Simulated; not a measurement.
# The band structure of BaHfO₃

BaHfO₃ (space group P4mm, No. 99); a = 4.170 Å and c = 4.170 Å. The bands below were computed with PBE (a plane-wave cutoff of 420 eV and 6 × 6 × 6 k-points). Dots are the computed points. Zero is the top of the valence band.

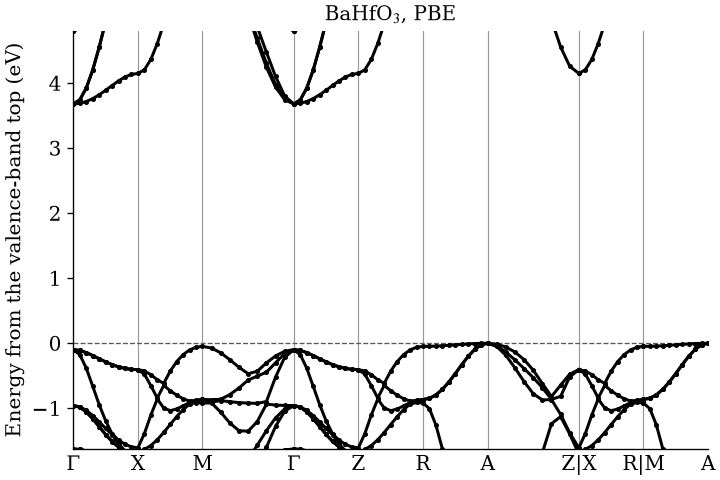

**Where on the path does the valence band peak?** At A.

**Where is the bottom of the conduction band?** At Γ.

**Is the gap on this path direct, and how large is it?** Indirect, 3.68 eV; the smallest vertical gap is 3.78 eV.

PBE as a rule gives too small a gap, so the measured one is probably larger. Spin–orbit coupling is left out; with Hf in the crystal it would split and shift some of these bands, gaps included. The structure is taken as given: this run doesn't tell whether it is the form that the compound takes at room conditions.

Run time: 9.4 s on 1 × NVIDIA H100 80GB HBM3 (shared by up to 6 runs) with 2 threads of AMD EPYC 7R13 (Zen 3), shared host (SCF and bands, PBE, BaHfO3, 5 atoms, k-mesh 6×6×6, cutoff 420 eV).
